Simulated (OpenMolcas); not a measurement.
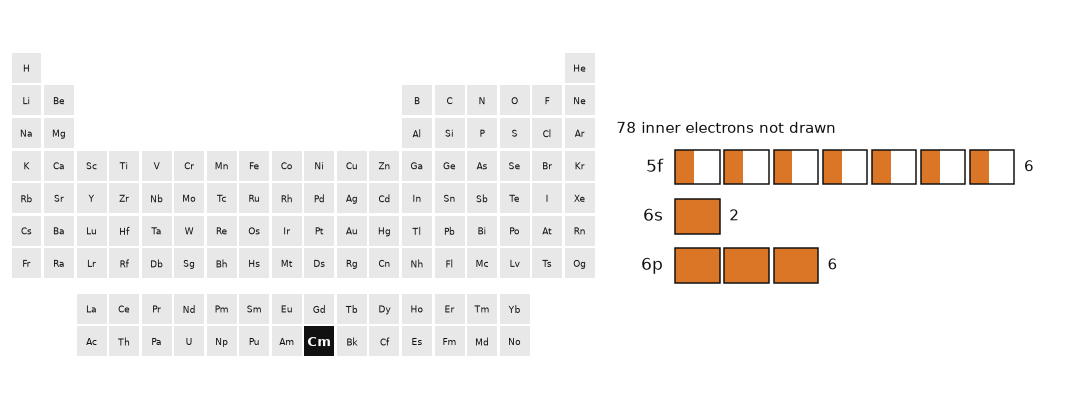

Left, the place of curium in the periodic table; right, the outer shells of the leading configuration of the lowest level: a box for each of the 2l + 1 orbitals, shaded by the share of the shell that is filled, with the electron count at the right.

Multiconfigurational calculation for Cm⁴⁺ (part 1 of 2)

System: Cm⁴⁺, among 8 point charges of −1 e at 2.72 Å, square antiprism (D4d), axial distortion 0.94, whose field is part of the energies.
Method: state-averaged CASSCF, active space 6 electrons in the shell 5f, basis ANO-RCC-VDZP, DKH2 scalar Hamiltonian, spin-orbit coupling by RASSI with atomic mean-field integrals (OpenMolcas).

## The input
```
&GATEWAY
Coord
1

Cm 0.0 0.0 0.0
Basis=ANO-RCC-VDZP
Group=NoSym
NoMove
AngMom=0.0 0.0 0.0
AMFI
XField
8 Angstrom 0
2.029458 0.840629 1.604071 -1.000000
-0.840629 2.029458 1.604071 -1.000000
-2.029458 -0.840629 1.604071 -1.000000
0.840629 -2.029458 1.604071 -1.000000
2.029458 -0.840629 -1.604071 -1.000000
0.840629 2.029458 -1.604071 -1.000000
-2.029458 0.840629 -1.604071 -1.000000
-0.840629 -2.029458 -1.604071 -1.000000
&SEWARD
&RASSCF
FileOrb=start.orb
Symmetry=1
Spin=7
nActEl=6 0 0
Inactive=43
Ras2=7
CIRoot=7 7 1
SDav=7
CIMx=300
Iter=120 100
PrWF=0.3
OrbListing=Nothing
MaxOrb=0
>>> COPY $Project.JobIph JOB001
&RASSCF
FileOrb=start.orb
Symmetry=1
Spin=5
nActEl=6 0 0
Inactive=43
Ras2=7
CIRoot=140 140 1
SDav=140
CIMx=300
Iter=120 100
PrWF=0.3
OrbListing=Nothing
MaxOrb=0
CIOnly
>>> COPY $Project.JobIph JOB002
&RASSCF
FileOrb=start.orb
Symmetry=1
Spin=3
nActEl=6 0 0
Inactive=43
Ras2=7
CIRoot=162 162 1
SDav=588
CIMx=300
Iter=120 100
PrWF=0.3
OrbListing=Nothing
MaxOrb=0
CIOnly
>>> COPY $Project.JobIph JOB003
&RASSCF
FileOrb=start.orb
Symmetry=1
Spin=1
nActEl=6 0 0
Inactive=43
Ras2=7
CIRoot=162 162 1
SDav=490
CIMx=300
Iter=120 100
PrWF=0.3
OrbListing=Nothing
MaxOrb=0
CIOnly
>>> COPY $Project.JobIph JOB004
&RASSI
NrOfJobIphs=3 7 91 71
1 2 3 4 5 6 7
1 2 3 4 5 6 7 8 9 10 11 12 13 14 15 16 17 18 19 20 21 22 23 24 25 26 27
28 29 30 31 32 33 34 35 36 37 38 39 40 41 42 43 44 45 46 47 48 49 50 51
52 53 54 55 56 57 58 59 60 61 62 63 64 65 66 67 68 69 70 71 72 73 74 75
76 77 78 79 80 81 82 83 84 85 86 87 88 89 90 91
1 2 3 4 5 6 7 8 9 10 11 12 13 14 15 16 17 18 19 20 21 22 23 24 25 26 27
28 29 30 31 32 33 34 35 36 37 38 39 40 41 42 43 44 45 46 47 48 49 50 51
52 53 54 55 56 57 58 59 60 61 62 63 64 65 66 67 68 69 70 71
IphNames
JOB001
JOB002
JOB003
EJob
SpinOrbit
DIPRint=1.0
SOCoupling=1000.0
Subsets=2
Property=9
'ANGMOM' 1 'ANGMOM' 2 'ANGMOM' 3 'MLTPL  1' 1 'MLTPL  1' 2 'MLTPL  1' 3
'AMFI' 1 'AMFI' 2 'AMFI' 3
SOProperty=3
'ANGMOM' 1 'ANGMOM' 2 'ANGMOM' 3
```

The file start.orb holds starting orbitals from an earlier step. A driver script formed the levels outside the program, from RASSI's spin-orbit matrix and the active-space energies, averaged over the components of each term or state.

Command:
```bash
OMP_NUM_THREADS=1 MOLCAS_MEM=2252 MOLCAS_PROJECT=a pymolcas a.inp > a.log  # once for each step of the input, in one work folder
```

## The program's output (extracts)
```
--- SEWARD ---
Basis set label: CM.ANO-RCC...8S7P5D3F1G.

      Electronic valence basis set:
      ------------------
      Associated Effective Charge  96.000000 au
      Associated Actual Charge     96.000000 au
      Nuclear Model: Point charge

      Shell  nPrim  nBasis  Cartesian Spherical Contaminant
         s      26       8        X
         p      23       7        X
         d      17       5                 X
         f      13       3                 X
         g       5       1                 X
                  Relativistic Douglas-Kroll-Hess integrals:
                    - DKH order of Hamiltonian: 2
                    - DKH order of Properties : 0
                  Atomic mean-field integrals
--- RASSCF ---
Wave function specifications:
      -----------------------------

      Number of closed shell electrons          86
      Number of electrons in active shells       6
      Max number of holes in RAS1 space          0
      Max nr of electrons in RAS3 space          0
      Number of inactive orbitals               43
      Number of active orbitals                  7
      Number of secondary orbitals              34
      Spin quantum number                      3.0
      State symmetry                             1
Orbital specifications:
      -----------------------

      Symmetry species                           1
                                                 a
      Frozen orbitals                            0
      Inactive orbitals                         43
      Active orbitals                            7
      RAS1 orbitals                              0
      RAS2 orbitals                              7
      RAS3 orbitals                              0
      Secondary orbitals                        34
      Deleted orbitals                           0
      Number of basis functions                 84
      Number of CSFs                             7
      Number of root(s) required                 7
      Iter CI   SX   CI       RASSCF       Energy    max ROT     max BLB   max BLB  Level Ln srch  Step   QN
          iter iter root      energy       change     param      element    value   shift minimum  type update
 Nr of preliminary CI iterations:   1
      Total energies have been shifted. Add               -31000.00 au
        1   1    7    0  -194.51281062    0.00E+00   1.03E-01*  40  51 1  4.08E-01*  0.00   0.00    SX    NO
        2   1    7    0  -194.69022860   -1.77E-01*  5.67E-02   37  66 1  1.62E-01*  0.12   0.00    SX    NO
        3   1    6    0  -194.71781396   -2.76E-02*  3.43E-02   35  64 1 -8.09E-02*  0.00   0.00    SX    NO
        4   1    6    0  -194.72540364   -7.59E-03*  2.34E-02   37  66 1  5.35E-02*  0.07   0.00    SX    NO
        5   1    6    0  -194.72887656   -3.47E-03*  8.84E-03   37  66 1 -3.51E-02*  0.01   0.61    QN   YES
        6   1    5    0  -194.73140148   -2.52E-03*  2.71E-04   38  67 1 -1.41E-03*  0.03   1.03    QN   YES
        7   1    4    0  -194.73140440   -2.92E-06*  1.61E-05   25  70 1  2.60E-05   0.03   1.01    QN   YES
        8   1    3    0  -194.73140440   -1.40E-09   4.99E-06   47  55 1 -3.91E-06   0.03   0.92    QN   YES
      Convergence after  8 iterations
        9   1    3    0  -194.73140440   -8.37E-11   4.99E-06   27  72 1 -1.36E-06   0.03   0.92    QN   YES
      Natural orbitals and occupation numbers for root  1
      sym 1:   1.000000   1.000000   0.000000   1.000000   1.000000   1.000000   1.000000
      Natural orbitals and occupation numbers for root  2
      sym 1:   1.000000  -0.000000   1.000000   1.000000   1.000000   1.000000   1.000000
      Natural orbitals and occupation numbers for root  3
      sym 1:   1.000000   1.000000   1.000000   1.000000  -0.000000   1.000000   1.000000
::    RASSCF root number  1 Total energy: -31194.73211366
::    RASSCF root number  2 Total energy: -31194.73211366
::    RASSCF root number  3 Total energy: -31194.73151286
::    RASSCF root number  4 Total energy: -31194.73151286
::    RASSCF root number  5 Total energy: -31194.73124366
::    RASSCF root number  6 Total energy: -31194.73066706
::    RASSCF root number  7 Total energy: -31194.73066706
--- RASSCF ---
Wave function specifications:
      -----------------------------

      Number of closed shell electrons          86
      Number of electrons in active shells       6
      Max number of holes in RAS1 space          0
      Max nr of electrons in RAS3 space          0
      Number of inactive orbitals               43
      Number of active orbitals                  7
      Number of secondary orbitals              34
      Spin quantum number                      2.0
      State symmetry                             1
Orbital specifications:
      -----------------------

      Symmetry species                           1
                                                 a
      Frozen orbitals                            0
      Inactive orbitals                         43
      Active orbitals                            7
      RAS1 orbitals                              0
      RAS2 orbitals                              7
      RAS3 orbitals                              0
      Secondary orbitals                        34
      Deleted orbitals                           0
      Number of basis functions                 84
      Number of CSFs                           140
      Number of root(s) required               140
      Iter CI   SX   CI       RASSCF       Energy    max ROT     max BLB   max BLB  Level Ln srch  Step   QN
          iter iter root      energy       change     param      element    value   shift minimum  type update
 Nr of preliminary CI iterations:   1
        1   1    0    0-31194.55418150    0.00E+00   0.00E+00   50  75 1 -1.25E-02*  0.00   0.00    SX    NO
      Natural orbitals and occupation numbers for root  1
      sym 1:   0.953480   0.808883   0.822776   0.829722   0.822776   0.808883   0.953480
      Natural orbitals and occupation numbers for root  2
      sym 1:   0.786381   0.869473   0.914734   0.926387   0.914734   0.801909   0.786381
      Natural orbitals and occupation numbers for root  3
      sym 1:   0.914734   0.801909   0.914734   0.926387   0.786381   0.869473   0.786381
::    RASSCF root number  1 Total energy: -31194.64019906
::    RASSCF root number  2 Total energy: -31194.63993269
::    RASSCF root number  3 Total energy: -31194.63993269
::    RASSCF root number  4 Total energy: -31194.63979342
::    RASSCF root number  5 Total energy: -31194.63979342
::    RASSCF root number  6 Total energy: -31194.62982408
::    RASSCF root number  7 Total energy: -31194.62982408
::    RASSCF root number  8 Total energy: -31194.62937994
::    RASSCF root number  9 Total energy: -31194.62930829
::    RASSCF root number 10 Total energy: -31194.62930829
::    RASSCF root number 11 Total energy: -31194.62910591
::    RASSCF root number 12 Total energy: -31194.62910591
::    RASSCF root number 13 Total energy: -31194.62881264
::    RASSCF root number 14 Total energy: -31194.62881264
::    RASSCF root number 15 Total energy: -31194.62867795
::    RASSCF root number 16 Total energy: -31194.62867795
::    RASSCF root number 17 Total energy: -31194.62849818
::    RASSCF root number 18 Total energy: -31194.62849770
::    RASSCF root number 19 Total energy: -31194.62826260
::    RASSCF root number 20 Total energy: -31194.62826260
::    RASSCF root number 21 Total energy: -31194.62825504
::    RASSCF root number 22 Total energy: -31194.62825504
::    RASSCF root number 23 Total energy: -31194.62386145
::    RASSCF root number 24 Total energy: -31194.62386145
::    RASSCF root number 25 Total energy: -31194.62383120
::    RASSCF root number 26 Total energy: -31194.62383120
::    RASSCF root number 27 Total energy: -31194.62352901
::    RASSCF root number 28 Total energy: -31194.62352900
::    RASSCF root number 29 Total energy: -31194.62336644
::    RASSCF root number 30 Total energy: -31194.62315539
--- RASSCF ---
Wave function specifications:
      -----------------------------

      Number of closed shell electrons          86
      Number of electrons in active shells       6
      Max number of holes in RAS1 space          0
      Max nr of electrons in RAS3 space          0
      Number of inactive orbitals               43
      Number of active orbitals                  7
      Number of secondary orbitals              34
      Spin quantum number                      1.0
      State symmetry                             1
Orbital specifications:
      -----------------------

      Symmetry species                           1
                                                 a
      Frozen orbitals                            0
      Inactive orbitals                         43
      Active orbitals                            7
      RAS1 orbitals                              0
      RAS2 orbitals                              7
      RAS3 orbitals                              0
      Secondary orbitals                        34
      Deleted orbitals                           0
      Number of basis functions                 84
      Number of CSFs                           588
      Number of root(s) required               162
      Iter CI   SX   CI       RASSCF       Energy    max ROT     max BLB   max BLB  Level Ln srch  Step   QN
          iter iter root      energy       change     param      element    value   shift minimum  type update
 Nr of preliminary CI iterations:   1
        1   1    0    0-31194.54459754    0.00E+00   0.00E+00   50  75 1 -1.41E-02*  0.00   0.00    SX    NO
      Natural orbitals and occupation numbers for root  1
      sym 1:   0.865049   0.843329   0.858546   0.856605   0.872607   0.843997   0.859867
      Natural orbitals and occupation numbers for root  2
      sym 1:   0.872607   0.843329   0.843997   0.865049   0.858546   0.856605   0.859867
      Natural orbitals and occupation numbers for root  3
      sym 1:   0.873527   0.843626   0.865850   0.833996   0.865850   0.843626   0.873527
::    RASSCF root number  1 Total energy: -31194.56344718
::    RASSCF root number  2 Total energy: -31194.56344718
::    RASSCF root number  3 Total energy: -31194.56343629
::    RASSCF root number  4 Total energy: -31194.56204680
::    RASSCF root number  5 Total energy: -31194.56204680
::    RASSCF root number  6 Total energy: -31194.56201110
::    RASSCF root number  7 Total energy: -31194.56201110
::    RASSCF root number  8 Total energy: -31194.56195041
::    RASSCF root number  9 Total energy: -31194.56195041
::    RASSCF root number 10 Total energy: -31194.56190663
::    RASSCF root number 11 Total energy: -31194.56190663
::    RASSCF root number 12 Total energy: -31194.56177378
::    RASSCF root number 13 Total energy: -31194.56177378
::    RASSCF root number 14 Total energy: -31194.56164184
::    RASSCF root number 15 Total energy: -31194.56164184
::    RASSCF root number 16 Total energy: -31194.56163813
::    RASSCF root number 17 Total energy: -31194.56163813
::    RASSCF root number 18 Total energy: -31194.56153194
::    RASSCF root number 19 Total energy: -31194.56153187
::    RASSCF root number 20 Total energy: -31194.56145747
::    RASSCF root number 21 Total energy: -31194.56145747
::    RASSCF root number 22 Total energy: -31194.56142059
::    RASSCF root number 23 Total energy: -31194.56142059
::    RASSCF root number 24 Total energy: -31194.56141007
::    RASSCF root number 25 Total energy: -31194.56141007
::    RASSCF root number 26 Total energy: -31194.56140922
::    RASSCF root number 27 Total energy: -31194.55815504
::    RASSCF root number 28 Total energy: -31194.55815504
::    RASSCF root number 29 Total energy: -31194.55800778
::    RASSCF root number 30 Total energy: -31194.55797566
--- RASSCF ---
Wave function specifications:
      -----------------------------

      Number of closed shell electrons          86
      Number of electrons in active shells       6
      Max number of holes in RAS1 space          0
      Max nr of electrons in RAS3 space          0
      Number of inactive orbitals               43
      Number of active orbitals                  7
      Number of secondary orbitals              34
      Spin quantum number                      0.0
      State symmetry                             1
Orbital specifications:
      -----------------------

      Symmetry species                           1
                                                 a
      Frozen orbitals                            0
      Inactive orbitals                         43
      Active orbitals                            7
      RAS1 orbitals                              0
      RAS2 orbitals                              7
      RAS3 orbitals                              0
      Secondary orbitals                        34
      Deleted orbitals                           0
      Number of basis functions                 84
      Number of CSFs                           490
      Number of root(s) required               162
      Iter CI   SX   CI       RASSCF       Energy    max ROT     max BLB   max BLB  Level Ln srch  Step   QN
          iter iter root      energy       change     param      element    value   shift minimum  type update
 Nr of preliminary CI iterations:   1
        1   1    0    0-31194.50231193    0.00E+00   0.00E+00   50  75 1 -1.70E-02*  0.00   0.00    SX    NO
      Natural orbitals and occupation numbers for root  1
      sym 1:   0.862323   0.846836   0.865966   0.849749   0.865966   0.846836   0.862323
      Natural orbitals and occupation numbers for root  2
      sym 1:   0.971627   0.653882   0.902095   0.944792   0.902095   0.653882   0.971627
      Natural orbitals and occupation numbers for root  3
      sym 1:   0.971627   0.653882   0.902095   0.944792   0.902095   0.653882   0.971627
::    RASSCF root number  1 Total energy: -31194.52934551
::    RASSCF root number  2 Total energy: -31194.52884882
::    RASSCF root number  3 Total energy: -31194.52884882
::    RASSCF root number  4 Total energy: -31194.52882248
::    RASSCF root number  5 Total energy: -31194.52882248
::    RASSCF root number  6 Total energy: -31194.52879488
::    RASSCF root number  7 Total energy: -31194.52879488
::    RASSCF root number  8 Total energy: -31194.52871620
::    RASSCF root number  9 Total energy: -31194.52871620
::    RASSCF root number 10 Total energy: -31194.52867127
::    RASSCF root number 11 Total energy: -31194.52867127
::    RASSCF root number 12 Total energy: -31194.52854020
::    RASSCF root number 13 Total energy: -31194.52854020
::    RASSCF root number 14 Total energy: -31194.52849917
::    RASSCF root number 15 Total energy: -31194.52849917
::    RASSCF root number 16 Total energy: -31194.52832602
::    RASSCF root number 17 Total energy: -31194.52832602
::    RASSCF root number 18 Total energy: -31194.52830634
::    RASSCF root number 19 Total energy: -31194.52830618
::    RASSCF root number 20 Total energy: -31194.52812133
::    RASSCF root number 21 Total energy: -31194.52812133
::    RASSCF root number 22 Total energy: -31194.52796990
::    RASSCF root number 23 Total energy: -31194.52796990
::    RASSCF root number 24 Total energy: -31194.52787126
::    RASSCF root number 25 Total energy: -31194.52787126
::    RASSCF root number 26 Total energy: -31194.52783709
::    RASSCF root number 27 Total energy: -31194.52288881
::    RASSCF root number 28 Total energy: -31194.52288881
::    RASSCF root number 29 Total energy: -31194.52272198
::    RASSCF root number 30 Total energy: -31194.52270933
```

(Continued in part 2.) Outcome of the run: converged.

Time and hardware: the OpenMolcas run behind this took 86 s on one thread (processor not recorded).
